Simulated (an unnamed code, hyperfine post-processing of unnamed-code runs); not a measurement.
# Fermi-contact shifts in KCrO2

Wanted: contact shifts and dipolar anisotropies of 39K and 17O in paramagnetic KCrO2 at 320 K.

Calculated with the unnamed code; DFT, PBEsol+U, plane-wave PAW, default files (PAW set soft_2), collinear spin, scalar-relativistic.

In doubt: where a d or f shell is part filled, a hybrid can land on a higher state (unnamed code), so the values of those runs are not to be relied on.

**1. Set-up**

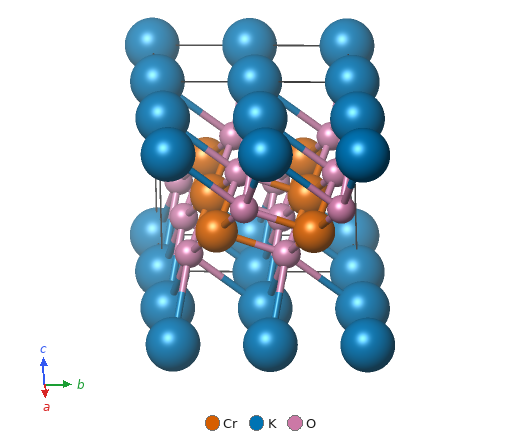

Start, viewed slightly off an axis; chromium orange, potassium blue, oxygen pink. 3×1×1 cells are drawn. Bonds to atoms that aren't drawn are left out. Some periodic images of atoms are drawn too.

The cell is an entry of the Crystallography Open Database; it need not be the form that is stable at ambient conditions. The run's cell holds 8 atoms, a multiple of the primitive cell, so that one ion can be reversed against another. The atoms were relaxed beforehand at this level of theory at fixed cell, with all moments parallel.

**2. All moments parallel**

The hyperfine field is read from the state with all Cr moments parallel, which stands for the saturated paramagnet. A Hubbard U holds the open shell closer to the ion than the plain functional does, which changes how much spin reaches the ligands.

Input file input.yaml:

```yaml
crystal:
  lattice:
    - [-1.522125, 2.63639784, 0.0]
    - [-6.0885, 0.0, 0.0]
    - [-1.522125, 0.87879928, 5.96406667]
  atoms:
    - { symbol: Cr, position: [0.5, 0.25, 0.5], spin: 3.0 }
    - { symbol: Cr, position: [0.5, 0.75, 0.5], spin: 3.0 }
    - { symbol: K, position: [0.0, 0.0, 0.0] }
    - { symbol: K, position: [0.0, 0.5, 0.0] }
    - { symbol: O, position: [0.2237948004, 0.1118973633, 0.3286156725] }
    - { symbol: O, position: [0.2237948004, 0.6118973633, 0.3286156725] }
    - { symbol: O, position: [0.7762051996, 0.3881026367, 0.6713843275] }
    - { symbol: O, position: [0.7762051996, 0.8881026367, 0.6713843275] }
magnetization:
  spin_polarized: true
kpoints:
  mp_grid: { grid: [9, 9, 9] }
scf:
  lower_state_search: "off"
  occupations: { method: fermi_dirac, width: 0.02 }
hamiltonian:
  xc: pbesol
  hubbard: [{ species: Cr, l: d, u_eff: 3.7 }]
output:
  efg:
    contact_densities: true
    quadrupole_moments_barn: { Cr: -0.15, K: 0.0603, O: -0.02558 }
  forces: false
  write_density: true
  write_potential: true
  elf: true
  volumetric_format: npy
```

Launch:

```sh
$ dft run input.yaml --threads 4 --pin off --max-ram 8192MiB --backend cpu --events-out ev --progress --plain --runs-dir out
```

Numbers of over 12 decimals in the logs are rounded to 6 here.

The log of the run:

```text
[a pick of lines, long numbers rounded; other set-up, energy and force rows are left out]
Functional definition: PBEsol
Crystal: 8 atoms, lattice volume = 95.733 Å³
Basis set: ecut = 420 eV, 1883 PW (Γ)
Symmetry: 8 space group operations
Magnetic group: BNS 166.97 (UNI 1327), of the structure as read, at distance tolerance 4.6e-5 Å
k-points: 205 of 729
Functional: x = pbesol(κ = 0.804, μ = 0.123457), c = pbesol(β = 0.046)
SCF iter   1: F=—  HF=-11975.306093 eV  |F-HF|=—  |Δ(HF+E_count)|=         —  Δρ=7.24e-2 (↑7.24e-2 ↓5.79e-2)  dr2=3.97e1  dr2_m=3.51e-1  M=4.631 μB ∫|m|=5.821 μB  β_m=0.30  ethr=3.10e-3  ⟨swp⟩=9.4  Hψ=85383  notcnv=0
preconditioner: auto → Kerker (q_TF=auto, 2.590 Å⁻¹)  [metal: Δε(μ)=0.000 eV  Ē_g=12.595 eV  σ=0.020 eV  W_gap=0.00  n_scr=30 (ndim 8)  ℏωp=26.8 eV  f_vac=0.000  D(μ)=16.57/eV (n_scr^D=294)]
SCF iter   2: F=—  HF=-11973.925221 eV  |F-HF|=—  |Δ(HF+E_count)|=    1.38e0  Δρ=4.53e-2 (↑4.53e-2 ↓3.63e-2)  dr2=5.88e0  dr2_m=9.03e-1  M=6.000 μB ∫|m|=6.783 μB  β_m=0.30  ethr=3.10e-3  ⟨swp⟩=2.8  Hψ=40107  notcnv=0  defer=1402
preconditioner: auto → Resta (q_TF=auto, 2.590 Å⁻¹)  ε∞=5.7  [insulator: Δε(μ)=0.611 eV  Ē_g=12.427 eV  σ=0.020 eV  W_gap=1.00  n_scr=30 (ndim 8)  ℏωp=26.8 eV  f_vac=0.000  D(μ)=0.00/eV (n_scr^D=0)  ε∞_Penn≈5.7]
SCF iter   3: F=—  HF=-11973.878558 eV  |F-HF|=—  |Δ(HF+E_count)|=   4.67e-2  Δρ=3.10e-2 (↑3.10e-2 ↓2.60e-2)  dr2=2.79e0  dr2_m=4.71e-1  M=6.000 μB ∫|m|=6.731 μB  β_m=0.65  ethr=3.10e-3  ⟨swp⟩=2.3  Hψ=26708  notcnv=0  defer=1522
SCF iter   4: F=—  HF=-11974.060482 eV  |F-HF|=—  |Δ(HF+E_count)|=   1.82e-1  Δρ=1.47e-2 (↑1.47e-2 ↓1.39e-2)  dr2=6.55e-1  dr2_m=5.27e-3  M=6.000 μB ∫|m|=6.634 μB  β_m=0.54  ethr=3.10e-3  ⟨swp⟩=3.6  Hψ=37758  notcnv=0  defer=1571
SCF iter   5: F=—  HF=-11973.931633 eV  |F-HF|=—  |Δ(HF+E_count)|=   1.29e-1  Δρ=3.99e-3 (↑3.99e-3 ↓3.00e-3)  dr2=6.79e-2  dr2_m=5.06e-3  M=6.000 μB ∫|m|=6.555 μB  β_m=0.60  ethr=9.36e-4  ⟨swp⟩=2.7  Hψ=29758  notcnv=0  defer=1621
SCF iter   6: F=—  HF=-11973.920857 eV  |F-HF|=—  |Δ(HF+E_count)|=   1.08e-2  Δρ=2.73e-3 (↑1.61e-3 ↓2.73e-3)  dr2=2.00e-2  dr2_m=1.52e-3  M=6.000 μB ∫|m|=6.538 μB  β_m=0.80  ethr=9.70e-5  ⟨swp⟩=3.1  Hψ=28087  notcnv=0  defer=1672
SCF iter   7: F=—  HF=-11973.917721 eV  |F-HF|=—  |Δ(HF+E_count)|=   3.14e-3  Δρ=5.03e-4 (↑5.03e-4 ↓3.42e-4)  dr2=7.26e-4  dr2_m=1.66e-5  M=6.000 μB ∫|m|=6.494 μB  β_m=0.83  ethr=2.85e-5  ⟨swp⟩=3.4  Hψ=30772  notcnv=0  defer=1618
SCF iter   8: F=—  HF=-11973.917722 eV  |F-HF|=—  |Δ(HF+E_count)|=   1.36e-6  Δρ=2.06e-4 (↑2.06e-4 ↓1.49e-4)  dr2=9.22e-5  dr2_m=2.45e-6  M=6.000 μB ∫|m|=6.494 μB  β_m=0.91  ethr=1.04e-6  ⟨swp⟩=2.4  Hψ=29901  notcnv=0  defer=1545
SCF iter   9: F=—  HF=-11973.917766 eV  |F-HF|=—  |Δ(HF+E_count)|=   4.41e-5  Δρ=7.08e-5 (↑7.08e-5 ↓2.43e-5)  dr2=7.84e-6  dr2_m=8.64e-7  M=6.000 μB ∫|m|=6.493 μB  β_m=0.96  ethr=1.32e-7  ⟨swp⟩=2.0  Hψ=26793  notcnv=0  defer=1550
SCF iter  10: F=—  HF=-11973.917767 eV  |F-HF|=—  |Δ(HF+E_count)|=   9.70e-7  Δρ=1.33e-5 (↑1.33e-5 ↓1.13e-5)  dr2=4.79e-7  dr2_m=9.32e-9  M=6.000 μB ∫|m|=6.492 μB  β_m=0.98  ethr=1.12e-8  ⟨swp⟩=2.5  Hψ=29134  notcnv=0  defer=1546
iter 11 met the thresholds in force, and the SCF goes on: an eigenvalue changes by 0.18 meV, over its tolerance of 0.06 meV (output.eigenvalues, Limitations)
SCF iter  11: F=-11973.917767 eV  HF=-11973.917767 eV  |F-HF|=4.36e-9  |Δ(HF+E_count)|=   8.15e-8  Δρ=1.73e-6 (↑1.73e-6 ↓1.30e-6)  dr2=1.03e-8  dr2_m=4.28e-10  M=6.000 μB ∫|m|=6.492 μB  β_m=0.99  ethr=1.43e-10  ⟨swp⟩=10.9  Hψ=66980  notcnv=0
iter 12 met the thresholds in force, and the SCF goes on: an eigenvalue changes by 0.10 meV, over its tolerance of 0.06 meV (output.eigenvalues, Limitations)
SCF iter  12: F=-11973.917767 eV  HF=-11973.917767 eV  |F-HF|=1.43e-9  |Δ(HF+E_count)|=  9.42e-10  Δρ=7.37e-7 (↑7.37e-7 ↓5.05e-7)  dr2=1.88e-9  dr2_m=2.40e-11  M=6.000 μB ∫|m|=6.492 μB  β_m=1.00  ethr=1.48e-11  ⟨swp⟩=1.0  Hψ=47555  notcnv=0
SCF iter  13: F=-11973.917767 eV  HF=-11973.917767 eV  |F-HF|=1.95e-8  |Δ(HF+E_count)|=   3.90e-9  Δρ=2.71e-6 (↑2.71e-6 ↓1.48e-6)  dr2=2.05e-8  dr2_m=3.90e-10  M=6.000 μB ∫|m|=6.492 μB  ethr=2.68e-12  ⟨swp⟩=1.0  Hψ=52217  notcnv=0
SCF 1 converged in 13 iterations: F = -11973.917767 eV  dr2 = 2.05e-8
SCF converged after 13 iterations
an eigenvalue changed by more than its tolerance at an iteration that met the thresholds in force, so the SCF went on 2 times, its first undamped step at iteration 12: the last check found none over its tolerance
Magnetization: 6.0000 μB (38.0000 up, 32.0000 down)
Absolute magnetization: 6.4947 μB (∫|ρ↑−ρ↓|, with the PAW one-centre terms)
Per-site moments (μB) at R_I (Å): [(2.530790, 0.838699), (2.530790, 0.838699), (0.000591945, 1.085926), (0.000591945, 1.085926), (-0.045467, 0.838699), (-0.045467, 0.838699), (-0.045467, 0.838699), (-0.045467, 0.838699)]
Free energy (F): -11973.917767 eV
Fermi energy:    11.457593 eV
--- PAW observables at the nuclei: V_zz in 10²¹ V/m², potentials from the cell's mean, atoms counted from 1 ---
  atom   1  Cr V_zz =    +1.423004   η = 0.0001   by run symmetry: allowed   C_q = -5.1612 MHz
            electrostatic potential = -2858.567184 V   contact ρ = 76139.132135 e/Å³   contact ρ_s (e/Å³): all electrons -1.577051, valence +4.198135
  atom   2  Cr V_zz =    +1.423004   η = 0.0001   by run symmetry: allowed   C_q = -5.1612 MHz
            electrostatic potential = -2858.567184 V   contact ρ = 76139.132135 e/Å³   contact ρ_s (e/Å³): all electrons -1.577051, valence +4.198135
  atom   3  K  V_zz =    -7.221647   η = 0.0000   by run symmetry: allowed   C_q = -10.5295 MHz
            electrostatic potential = -2069.383236 V   contact ρ = 34666.652861 e/Å³   contact ρ_s (e/Å³): all electrons +0.065281, valence +0.062849
  atom   4  K  V_zz =    -7.221647   η = 0.0000   by run symmetry: allowed   C_q = -10.5295 MHz
            electrostatic potential = -2069.383236 V   contact ρ = 34666.652861 e/Å³   contact ρ_s (e/Å³): all electrons +0.065281, valence +0.062849
  atom   5  O  V_zz =    -1.962369   η = 0.0000   by run symmetry: allowed   C_q = +1.2138 MHz
            electrostatic potential = -625.131166 V   contact ρ = 2143.017774 e/Å³   contact ρ_s (e/Å³): all electrons -0.230243, valence -0.313832
  atom   6  O  V_zz =    -1.962369   η = 0.0000   by run symmetry: allowed   C_q = +1.2138 MHz
            electrostatic potential = -625.131166 V   contact ρ = 2143.017774 e/Å³   contact ρ_s (e/Å³): all electrons -0.230243, valence -0.313832
  atom   7  O  V_zz =    -1.962369   η = 0.0000   by run symmetry: allowed   C_q = +1.2138 MHz
            electrostatic potential = -625.131166 V   contact ρ = 2143.017774 e/Å³   contact ρ_s (e/Å³): all electrons -0.230243, valence -0.313832
  atom   8  O  V_zz =    -1.962369   η = 0.0000   by run symmetry: allowed   C_q = +1.2138 MHz
            electrostatic potential = -625.131166 V   contact ρ = 2143.017774 e/Å³   contact ρ_s (e/Å³): all electrons -0.230243, valence -0.313832
--- Band table (eV; the first three rows and the last of 410) ---
  k-point 0 ↑: bands = ["-61.9982", "-61.9814", "-33.5138", "-33.4339", "-33.4094", "-33.4066", "-33.3753", "-33.3753", "-19.7616", "-19.3107", "-7.9703", "-6.9801", "-6.9413", "-6.7427", "-4.1431", "-2.7818", "-2.7128", "-2.6443", "-2.2585", "-2.2585", "4.0777", "4.2571", "5.7647", "5.7937", "5.7937", "6.4688", "6.4945", "7.7104", "7.7420", "8.1687", "8.1687", "8.7031", "8.7357", "8.8291", "8.9717", "8.9717", "9.3707", "9.7148", "13.4128", "13.7630", "13.7630", "13.8083", "13.8169", "14.3093", "16.1503", "17.1056"]
  k-point 1 ↑: bands = ["-61.9981", "-61.9814", "-33.5138", "-33.4339", "-33.4094", "-33.4066", "-33.3753", "-33.3753", "-19.7607", "-19.3112", "-8.0039", "-6.9749", "-6.8914", "-6.7493", "-4.1430", "-2.7735", "-2.7127", "-2.6735", "-2.2586", "-2.2586", "4.0349", "4.3067", "5.7960", "5.7967", "5.7967", "6.4582", "6.4732", "7.7256", "7.7962", "8.1698", "8.1698", "8.7028", "8.7213", "8.7223", "8.9630", "8.9630", "9.3608", "9.7437", "13.3849", "13.7758", "13.7758", "13.7959", "13.8875", "14.3384", "16.1610", "17.1810"]
  k-point 2 ↑: bands = ["-61.9978", "-61.9814", "-33.5138", "-33.4340", "-33.4094", "-33.4066", "-33.3753", "-33.3753", "-19.7584", "-19.3126", "-8.0784", "-6.9604", "-6.7742", "-6.7675", "-4.1429", "-2.7523", "-2.7483", "-2.7123", "-2.2589", "-2.2589", "3.9316", "4.4383", "5.8039", "5.8039", "5.8774", "6.4157", "6.4323", "7.7633", "7.9354", "8.1725", "8.1725", "8.4719", "8.6792", "8.7019", "8.9410", "8.9410", "9.3341", "9.7934", "13.3164", "13.7643", "13.8077", "13.8077", "14.0556", "14.4122", "16.2244", "17.3938"]
  k-point 204 ↓: bands = ["-58.9051", "-58.9027", "-30.5230", "-30.5178", "-30.4737", "-30.4460", "-30.3086", "-30.3033", "-19.3551", "-19.2774", "-7.0821", "-6.8789", "-6.7416", "-6.7259", "-3.8165", "-3.7283", "-3.3052", "-2.9843", "-2.7308", "-2.7083", "5.7103", "5.9385", "6.0437", "6.3084", "6.6131", "6.8669", "7.3100", "7.3977", "7.6143", "7.6371", "8.0648", "8.3855", "14.2205", "14.3777", "14.5787", "14.7684", "14.8326", "15.0073", "15.2460", "15.2729", "15.4616", "15.5338", "16.2784", "16.4732", "17.2416", "17.6640"]
Occupation matrices written to <dir>
```

Wall time 51 s (4 threads of Arm Neoverse V1, shared host); peak memory 1.6 GiB; 3.2 min of CPU time.

The cell holds 6.00 μB on 2 Cr, so S = 1.50. The contact field is B = (2μ₀/3) μB ρ_s, 7.769 T for 1 e/Å³, and A_iso = γB/(2πS) sums over all ions. The valence part leaves out the polarisation of the shells that the files keep in the core (H has none; for Li and Na most or all inner electrons count as valence):

```csv
site,atom,atoms in cell,links to Cr,field (T),valence part (T),A_iso (MHz)
K,3,2,12 Cr through links of 95° (12) and 162° (6),0.507,0.488,0.673
O,5,4,bonded to 3 Cr at 2.03 Å,-1.79,-2.44,6.89
```

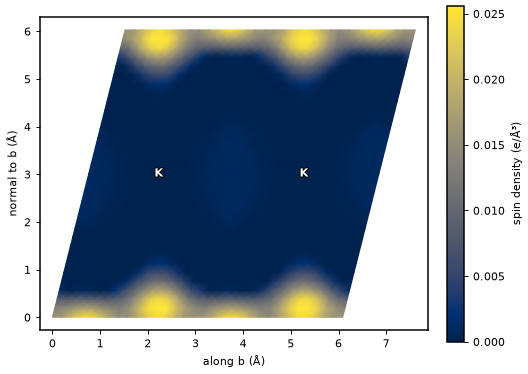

Spin density in the bc plane at fractional x = 0.000, with atoms of K within 0.2 Å of it. The map starts off the cell's origin, so that atoms lie inside it.

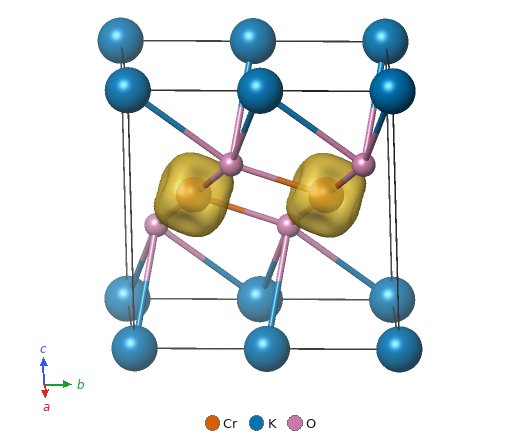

Surface of spin density = 0.34 e/Å³, which holds about 70 % of the integral of its size. Bonds to atoms that aren't drawn are left out.

**3. One ion reversed at a time**

Above the ordering point the moments are not free: their couplings set the Weiss constant, which scales every shift. Reversing one ion measures these couplings, and shows at once how much of each shift that ion sends.

input.yaml: that of step 2 with these lines changed.

```diff
@@ -6,4 +6,4 @@
   atoms:
-    - { symbol: Cr, position: [0.5, 0.25, 0.5], spin: 3.0 }
-    - { symbol: Cr, position: [0.5, 0.75, 0.5], spin: 3.0 }
+    - { symbol: Cr, position: [0.5, 0.25, 0.5], spin: -2.5 }
+    - { symbol: Cr, position: [0.5, 0.75, 0.5], spin: 2.5 }
     - { symbol: K, position: [0.0, 0.0, 0.0] }
@@ -29,5 +29 @@
   forces: false
-  write_density: true
-  write_potential: true
-  elf: true
-  volumetric_format: npy
```

The log of the run:

```text
[a pick of lines, long numbers rounded; other set-up, energy and force rows are left out]
[...]
atom   1  Cr V_zz =    +0.889297   η = 0.2828   by run symmetry: allowed   C_q = -3.2255 MHz
[...]
atom   2  Cr V_zz =    +0.889314   η = 0.2827   by run symmetry: allowed   C_q = -3.2255 MHz
[...]
atom   3  K  V_zz =    -7.216914   η = 0.0006   by run symmetry: allowed   C_q = -10.5226 MHz
[...]
atom   4  K  V_zz =    -7.216914   η = 0.0006   by run symmetry: allowed   C_q = -10.5226 MHz
[...]
atom   5  O  V_zz =    -2.115570   η = 0.0252   by run symmetry: allowed   C_q = +1.3085 MHz
[...]
atom   6  O  V_zz =    -2.115575   η = 0.0251   by run symmetry: allowed   C_q = +1.3085 MHz
[...]
atom   7  O  V_zz =    -2.115570   η = 0.0252   by run symmetry: allowed   C_q = +1.3085 MHz
[...]
atom   8  O  V_zz =    -2.115575   η = 0.0251   by run symmetry: allowed   C_q = +1.3085 MHz
[...]
Occupation matrices written to <dir>
```

Run time: 59 s. Hardware: 4 threads; peak memory 1.6 GiB; 3.8 min of CPU time.

The parallel state has -11973.9178 eV at zero smearing. Each flip reverses one ion with all its periodic images. It gives an energy and, by half the change of the contact field, the share of that set of ions in each shift at 320 K (ppm; atoms of one site can get unlike shares):

```csv
atom reversed,energy (eV),change (meV),K,O
Cr1,-11973.8988,18.9,887,-3980 / -2280
```

In mean-field theory Θ = ΔE (S + 1) / (6 S k_B): Θ = 61 K. Couplings between an ion and its own images are missing, and in this cell images lie no farther than 1.2 times the shortest distance between magnetic ions, so couplings that may matter are lost and this Θ is not relied on. Θ = 0 is used for the shifts.

**4. The ladder of functionals**

Spin transfer to the ligands hangs on how far the functional delocalises the open shell, so other levels show how much the fields depend on it.

Contact fields (T) with all moments parallel; times on 4 threads of Arm Neoverse V1, shared host. B3LYP ran on a 6×6×6 mesh, against 9×9×9 for the first row.

```csv
level,moment (μB),time,K,O
PBEsol +U Cr 3.7 eV,6.00,51 s,0.507,-1.79
LDA +U Cr 4.5 eV,6.00,68 s,0.509,-2.50
B3LYP (in doubt),6.00,3 min,0.330,-0.326
```

**5. Shifts at temperature**

The shift is δ = B · g μB (S + 1) / (3 k_B (T − Θ)) with g = 2; at 320 K and Θ = 0 K one tesla gives 3499 ppm. The anisotropy is a sum over point dipoles on the Cr ions, scaled alike; on atoms bound to Cr, spin in their own p shell adds an anisotropy that this leaves out.

```csv
site,nucleus,δ_iso (ppm),with the calculated Θ,reduced anisotropy (ppm),asymmetry
K,39K,1770,2190,1620,0.00
O,17O,-6260,-7730,-1350,0.00
```

The reduced anisotropy is δ_zz − δ_iso, with zz the principal value farthest from δ_iso. The Weiss constant adds its own doubt: exchange couplings from semilocal functionals with a U can miss even their sign, and a Θ lower by 100 K would lower every shift by 24 %.

17O MAS at 11.7 T (67.6 MHz), 62.5 kHz, 320 K; contact and dipolar shift alone, no orbital or quadrupolar part; lines under 1.5 % of the strongest are left out. Lines of the NMR spectrum (strongest = 100):

```csv
position (ppm),label,intensity
-8108.5,O -2,4.3
-7183.4,O -1,12
-6258.3,O centre,100
-5333.2,O +1,19
```

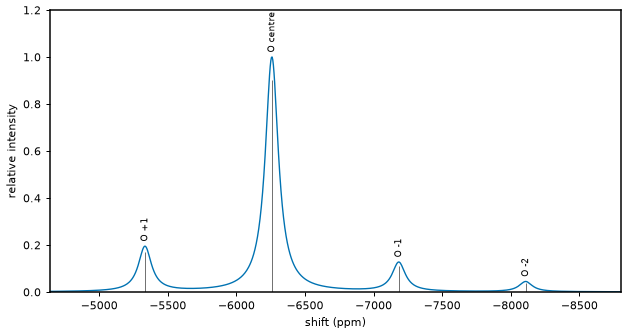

The NMR spectrum, broadened with Lorentzians of width 116 ppm; bars mark the lines.

**6. Outcome**

```json
{
 "spin of Cr": "1.50",
 "Weiss constant, mean field (rough, not used)": "61 K",
 "39K contact shift at 320 K, Θ = 0 K": "1770 ppm",
 "17O contact shift at 320 K, Θ = 0 K": "-6260 ppm"
}
```

What this shows: At 320 K the Cr moments shift 39K on K by 1770 ppm and 17O on O by -6260 ppm, scaled with a pure Curie law. No measured Weiss constant is at hand, and the one from single flips is too rough to scale with, so the shifts are given for a pure Curie law; each 30 K of Θ would move them by about 9 %. The flip reverses only 4 of the 6 nearest couplings; if all are alike and farther ones are small, Θ would be near 92 K, and at 320 K every shift would be 1.40 times the value at Θ = 0. The calculated Θ of 61 K would multiply them by 1.24. Over the levels shown that keep the moment and carry no mark, the field at K runs from 0.507 T (PBEsol +U Cr 3.7 eV) to 0.509 T (LDA +U Cr 4.5 eV). 2 further runs of this session (trial settings, or flips that did not finish) are not shown. All this holds only well above the ordering temperature and the strongest exchange, neither of which is computed. The orbital (chemical) shift and the pseudocontact shift from g anisotropy are not included. For anions bound to the magnetic ion the point-dipole anisotropy lacks the spin in their own p orbitals, and their lines are broad and relax fast. On O total and valence fields differ by over a quarter of the total (by up to 0.36 times the total); that core part hangs on the functional and on the program's treatment of the cores, and where it exceeds the total neither size nor sign of the shift is settled. The dipole sum is for a spherical crystallite; bulk susceptibility, which broadens real lines, and quadrupolar couplings are left out.

[Logs are printed without paths, hosts, clocks, repeated set-up lines and the standing remarks that a program may print on its own settings, such as how far it seeks lower states.]

[Hosts, paths, dates, database ids (printed as entryN), source tags and the programs' standing remarks are cut or masked in the printed files.]
